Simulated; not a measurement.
# How the atoms sit in PdS

PdS (space group P4₂/m, No. 84), with a = 6.338 Å and c = 6.525 Å. This is the relaxed structure, by PBEsol with D3(BJ) dispersion.

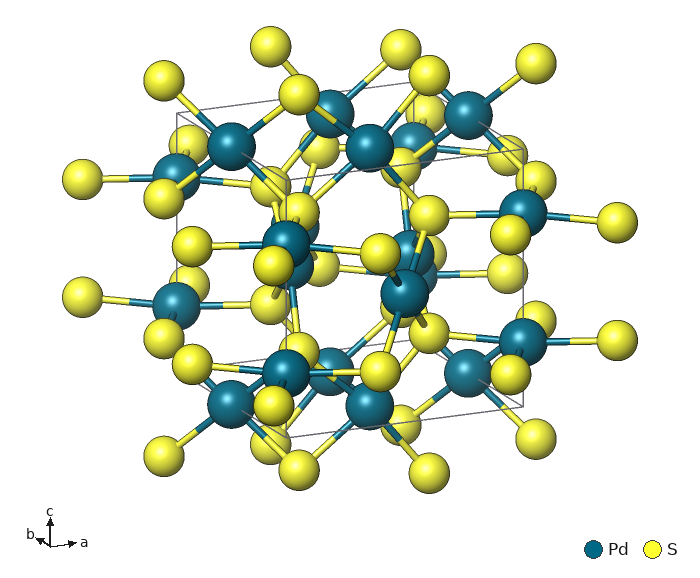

Thin lines mark the conventional cell. Atoms beyond the cell are drawn where they complete the neighbours of those inside.

Around each Pd lie four S, in a flat square, 2.29–2.32 Å away. Each S is bound to four Pd. The bonds link all atoms into one three-dimensional net.

With 8 formula units in a cell of 262.1 Å³ the density is 7.02 g/cm³.

The run (cell relaxation, PBEsol+D3(BJ), PdS, 16 atoms, k-mesh 6×6×6, cutoff 420 eV) took 68 s on 8 threads of Arm Neoverse V1, shared host.
